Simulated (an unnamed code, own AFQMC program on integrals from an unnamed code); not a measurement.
# CHGe (quartet): quantum Monte Carlo beside coupled cluster, cc-pVTZ, part 2 of 2

unnamed code, Gaussian basis, and an in-house AFQMC program on its integrals; all values are calculated; cc-pVTZ, frozen cores. Earlier steps stand in the parts before.

### 8 B3LYP (unrestricted)

Input file in.yaml:

```yaml
crystal:
  periodic: [false, false, false]
  atoms:
    - {symbol: Ge, position_ang: [0.000000, 0.000000, 0.080265]}
    - {symbol: C, position_ang: [0.000000, 0.000000, -1.701841]}
    - {symbol: H, position_ang: [0.000000, 0.000000, 1.621576]}
basis:
  gaussian: {orbitals: cc-pVTZ}
magnetization: {spin_polarized: true, initial_magnetization: 3}
hamiltonian: {xc: {name: B3LYP}}
```

Run with:

```
dft run in.yaml --threads 1 --pin off --events-out ev --progress --plain --max-ram 5632MiB --backend cpu
```

Standard output (excerpt; [...] marks lines left out):

```text
Functional definition: B3LYP
  name "B3LYP"
  cite "Stephens, Devlin, Chabalowski & Frisch, J. Phys. Chem. 98, 11623 (1994) doi:10.1021/j100096a001"
  cite "Becke, Phys. Rev. A 38, 3098 (1988) doi:10.1103/PhysRevA.38.3098"
  cite "Lee, Yang & Parr, Phys. Rev. B 37, 785 (1988) doi:10.1103/PhysRevB.37.785"
  cite "Vosko, Wilk & Nusair, Can. J. Phys. 58, 1200 (1980) doi:10.1139/p80-159"
[...]
638 factors; their error is unknown
[...]
mean field -57565.52339900 eV, -2115.4939656000 hartree, gradient 1.9e-5 eV, S^2 3.759375; 7 other end points of the search recorded, 0 dependent functions left out
reference -57565.52358488 eV, -2115.4939724310 hartree; 21, 18 occupied and 66, 69 virtual orbitals, 638 factors
Total energy: -57565.52358488 eV, -2115.4939724310 hartree
```

Run time: 9 s. Hardware: 1 thread of AMD EPYC 7R13 (Zen 3), shared host; peak memory 1.6 GiB.

From the report: ⟨S²⟩ of the determinant 3.759 (pure quartet: 3.75).

### 9 CCSD(T) on UHF

Edit in.yaml of step 8 so:

```diff
@@ -7,4 +7,4 @@
 basis:
-  gaussian: {orbitals: cc-pVTZ}
+  gaussian: {orbitals: "def2-QZVPP.json"}
 magnetization: {spin_polarized: true, initial_magnetization: 3}
-hamiltonian: {xc: {name: B3LYP}}
+correlation: {method: ccsd_t, electrons: outside_noble_gas}
```

Run with:

```
dft run in.yaml --threads 1 --pin off --events-out ev --progress --plain --max-ram 16896MiB --backend cuda --devices 0, --max-vram 18GiB
```

Standard output (excerpt; [...] marks lines left out):

```text
Functional definition: HF
  name "HF"
  cite "Fock, Z. Phys. 61, 126 (1930) doi:10.1007/BF01340294"
  parent pbe
[...]
1137 factors; integrals over basis functions are off by at most 1.2e-3 eV
[...]
mean field -57514.04211715 eV, -2113.6020633872 hartree, gradient 1.1e-6 eV, S^2 3.812298; 24 other end points of the search recorded, 0 dependent functions left out
determinant -57514.04211715 eV, -2113.6020633872 hartree, with singles and doubles -57520.34647066 eV, -2113.8337441057 hartree
determinant -57513.65028788 eV, -2113.5876639274 hartree, with singles and doubles -57519.58986128 eV, -2113.8059392235 hartree
determinant -57513.18558374 eV, -2113.5705863652 hartree, with singles and doubles -57519.78061917 eV, -2113.8129494469 hartree
determinant -57512.81265142 eV, -2113.5568813552 hartree, with singles and doubles -57519.00434355 eV, -2113.7844218442 hartree
[...]
determinant -57512.28180928 eV, -2113.5373732664 hartree, with singles and doubles -57519.04650601 eV, -2113.7859712858 hartree
determinant -57510.99570319 eV, -2113.4901097393 hartree, with singles and doubles -57516.57203836 eV, -2113.6950362771 hartree
determinant -57510.82672839 eV, -2113.4839000298 hartree, with singles and doubles -57516.34567673 eV, -2113.6867176405 hartree
15 core orbitals not correlated: weight in the atoms' cores, before any rotation towards them, 0.998 or more for the frozen orbitals, at most 0.001 for the correlated occupied ones
reference -57514.04211715 eV, -2113.6020633872 hartree; 6, 3 occupied and 155, 158 virtual orbitals, 1137 factors
second order -5.33574783 eV of doubles, -0.00000000 eV of singles
cycle   1  -6.11970754 eV  change   -4.8e-1 eV  update   2.1e-2
[...]
cycle  11  -6.14124447 eV  change   -2.9e-6 eV  update   6.5e-6
perturbative correction -0.33109963 eV, -0.0121676868 hartree
Total energy: -57520.51446124 eV, -2113.8399176456 hartree
```

It took 17 s on 1 × NVIDIA H100 80GB HBM3 with 1 thread of AMD EPYC 7R13 (Zen 3), shared host; peak host memory 1.6 GiB.

From the report: ⟨S²⟩ of the determinant 3.812 (pure quartet: 3.75); correlation -6.4723 eV; T1 0.029; largest double amplitude 0.05.

### 10 wB97M-V (unrestricted)

Edit in.yaml of step 9 so:

```diff
@@ -7,4 +7,5 @@
 basis:
-  gaussian: {orbitals: "def2-QZVPP.json"}
+  gaussian: {orbitals: cc-pVTZ}
 magnetization: {spin_polarized: true, initial_magnetization: 3}
-correlation: {method: ccsd_t, electrons: outside_noble_gas}
+hamiltonian: {xc: {name: wB97M-V}}
+output: {orbitals: {seedname: orbitals}}
```

Run with:

```
dft run in.yaml --threads 1 --pin off --events-out ev --progress --plain --max-ram 5632MiB --backend cpu
```

Standard output (excerpt; [...] marks lines left out):

```text
Functional definition: wB97M-V
  name "wB97M-V"
  cite "Mardirossian & Head-Gordon, J. Chem. Phys. 144, 214110 (2016) doi:10.1063/1.4952647"
  cite "Becke, J. Chem. Phys. 107, 8554 (1997) doi:10.1063/1.475007"
  cite "Vydrov & Van Voorhis, J. Chem. Phys. 133, 244103 (2010) doi:10.1063/1.3521275"
  # Of w^i u^j: cxij and so on, Table III.
[...]
  gx(w, u) = 1 - cx + cx01*u + cx10*w
  gss(w, u) = css00 + css04*u^4 + css10*w + css20*w^2 + css43*w^4*u^3
  gos(w, u) = cos00 + cos10*w + (cos20 + cos21*u)*w^2 + (cos60 + cos61*u)*w^6
[...]
      + integral(e_c_pw_mod_opposite_spin*gos(b97_w_opposite, b97_u_opposite)) + vv10(b, c)
631 factors; their error is unknown
130 factors; integrals over basis functions are off by at most 1.2e-4 eV
[...]
mean field -57560.50025339 eV, -2115.3093684035 hartree, gradient 4.3e-6 eV, S^2 3.758017; 5 other end points of the search recorded, 0 dependent functions left out
reference -57560.50028720 eV, -2115.3093696460 hartree; 21, 18 occupied and 66, 69 virtual orbitals, 631 factors
Total energy: -57560.50028720 eV, -2115.3093696460 hartree
```

Wall time 27 s (1 thread of AMD EPYC 7R13 (Zen 3), shared host); peak memory 1.6 GiB.

From the report: ⟨S²⟩ of the determinant 3.758 (pure quartet: 3.75).

### 11 B2PLYP (unrestricted)

Edit in.yaml of step 10 so:

```diff
@@ -9,3 +9,3 @@
 magnetization: {spin_polarized: true, initial_magnetization: 3}
-hamiltonian: {xc: {name: wB97M-V}}
-output: {orbitals: {seedname: orbitals}}
+hamiltonian: {xc: {name: B2PLYP}}
+correlation: {electrons: outside_noble_gas}
```

The command is unchanged.

Standard output (excerpt; [...] marks lines left out):

```text
Functional definition: B2PLYP
  name "B2PLYP"
  cite "Grimme, J. Chem. Phys. 124, 034108 (2006) doi:10.1063/1.2148954"
  cite "Becke, Phys. Rev. A 38, 3098 (1988) doi:10.1103/PhysRevA.38.3098"
  cite "Lee, Yang & Parr, Phys. Rev. B 37, 785 (1988) doi:10.1103/PhysRevB.37.785"
[...]
540 factors; integrals over basis functions are off by at most 1.1e-3 eV
[...]
mean field -57550.17003270 eV, -2114.9297397953 hartree, gradient 1.1e-6 eV, S^2 3.770106; 7 other end points of the search recorded, 0 dependent functions left out
15 core orbitals not correlated: weight in the atoms' cores, before any rotation towards them, 0.997 or more for the frozen orbitals, at most 0.002 for the correlated occupied ones
reference -57550.17015028 eV, -2114.9297441164 hartree; 6, 3 occupied and 66, 69 virtual orbitals, 540 factors
second order -6.50073157 eV of doubles, -0.00000000 eV of singles
Total energy: -57551.92534780 eV, -2114.9942464357 hartree
```

Run time: 10 s. Hardware: 1 thread of AMD EPYC 7R13 (Zen 3), shared host; peak memory 1.7 GiB.

From the report: ⟨S²⟩ of the determinant 3.770 (pure quartet: 3.75).

### 12 Phaseless AFQMC, CISD trial on UHF

It reads the integrals that the CCSD(T) run on this determinant wrote.

Run with:

```
afqmc ham --method phaseless --trial cisd --walkers 1400 --populations 20 --least-time 60 --time-step 0.005 --steps-per-block 50 --equilibration-blocks 28 --max-blocks 4000 --target-error 0.00018 --factor-cut 1e-05 --start spin_pure --seed 8936 --release-times 0.24,0.51,0.99,1.62,2.4 --release-step 0.03 --release-every 3 --taylor-order 6
```

Standard output:

```text
orbitals 72  electrons 6 3  factors 489 of 540
reference energy -2113.59597885 Eh
CCSD correlation -0.21585126 Eh in 15 cycles, weight of the determinant in the CISD state 0.8659
energy of the start -2113.809609 Eh
 block  time / (1/Eh)  mean weight  energy / Eh
     1     0.250  0.9998  -2113.809243
     2     0.500  0.9997  -2113.811865
     3     0.750  0.9999  -2113.814572
     4     1.000  0.9995  -2113.817121
     5     1.250  1.0002  -2113.818472
     6     1.500  0.9997  -2113.819279
     7     1.750  0.9995  -2113.820098
     8     2.000  1.0002  -2113.821387
     9     2.250  1.0001  -2113.822262
    10     2.500  0.9995  -2113.821696
    13     3.250  0.9999  -2113.822712
    17     4.250  1.0002  -2113.823405
    21     5.250  1.0003  -2113.823928
    25     6.250  0.9996  -2113.824182
    29     7.250  1.0002  -2113.823280
    33     8.250  1.0006  -2113.823977
    37     9.250  0.9999  -2113.823669
    41    10.250  0.9998  -2113.823933
    45    11.250  0.9999  -2113.822829
    49    12.250  0.9998  -2113.823823
    53    13.250  1.0004  -2113.826259
    57    14.250  0.9989  -2113.826991
    61    15.250  1.0000  -2113.825500
    65    16.250  1.0001  -2113.824123
    69    17.250  1.0000  -2113.823591
    73    18.250  0.9997  -2113.822572
    77    19.250  1.0006  -2113.822534
    81    20.250  1.0002  -2113.825964
    85    21.250  1.0000  -2113.824938
    89    22.250  1.0005  -2113.823488
    93    23.250  0.9998  -2113.824548
    97    24.250  0.9994  -2113.822776
   101    25.250  1.0000  -2113.823330
   105    26.250  0.9997  -2113.822773
   109    27.250  0.9996  -2113.822598
   113    28.250  1.0000  -2113.821731
   117    29.250  1.0002  -2113.822747
   121    30.250  1.0004  -2113.823382
   125    31.250  0.9995  -2113.824107
   129    32.250  1.0001  -2113.825590
   133    33.250  1.0005  -2113.824012
   137    34.250  0.9997  -2113.825142
   141    35.250  0.9998  -2113.824405
   145    36.250  1.0000  -2113.824313
   149    37.250  1.0005  -2113.825778
   153    38.250  1.0002  -2113.822285
   157    39.250  0.9987  -2113.822063
   161    40.250  1.0007  -2113.823565
   165    41.250  1.0004  -2113.821249
   169    42.250  0.9999  -2113.822210
   173    43.250  1.0005  -2113.824359
   177    44.250  1.0006  -2113.823323
error from the spread of 20 populations
released: time / (1/Eh)  energy / Eh  error  mean overlap
  0.24  -2113.824314  0.000150  0.9985
  0.51  -2113.824431  0.000178  0.9984
  0.99  -2113.825042  0.000129  0.9928
  1.62  -2113.825647  0.000153  0.9850
  2.40  -2113.825807  0.000228  0.9791
energy -2113.823653 +/- 0.000176 Eh
```

Energy -57520.0719 ± 0.0048 eV. Caveats: constraint bias not in the error.

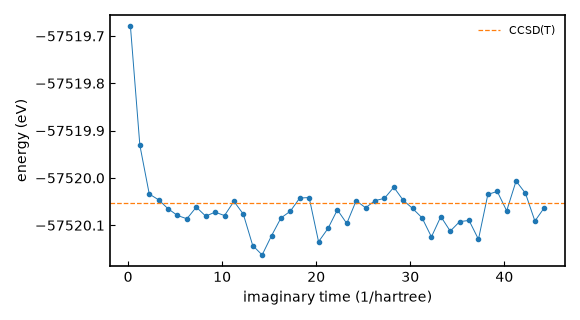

Block energies along the walk.

### 13 All levels side by side

On the UHF determinant, counted from CCSDT(Q) (a yardstick, not exact):

| level | energy (eV) | from CCSDT(Q) (meV) | statistical error (meV) |
| --- | --- | --- | --- |
| HF | -57513.8765 | +6272.7 |  |
| MP2 | -57518.8663 | +1282.9 |  |
| CCSD | -57519.7502 | +399.1 |  |
| CCSD(T) | -57520.0532 | +96.1 |  |
| CCSDT(Q) | -57520.1493 | 0.0 |  |
| Phaseless AFQMC, CISD trial, step 0.005, 1400 walkers | -57520.0719 | +77.4 | 4.8 |

The functionals' totals stand on their own zeros and serve differences with other points: PBE -57554.341 eV; r2SCAN -57563.445 eV; PBE0 -57555.787 eV; B3LYP -57565.524 eV; wB97M-V -57560.500 eV; B2PLYP -57551.925 eV.

### 14 What came out

This closing draws on all 2 parts.

```
                                        quantity            value
                    CCSD(T) on UHF from CCSDT(Q)        +96.1 meV
Phaseless AFQMC, CISD trial on UHF from CCSDT(Q)  +77.4 ± 4.8 meV
```

**Reading.** On UHF the phaseless walk with the CISD trial lies +77.4 meV from CCSDT(Q), 16 times its error bar. Error bars are statistical and leave out the constraint, the time step and what remains of the start.
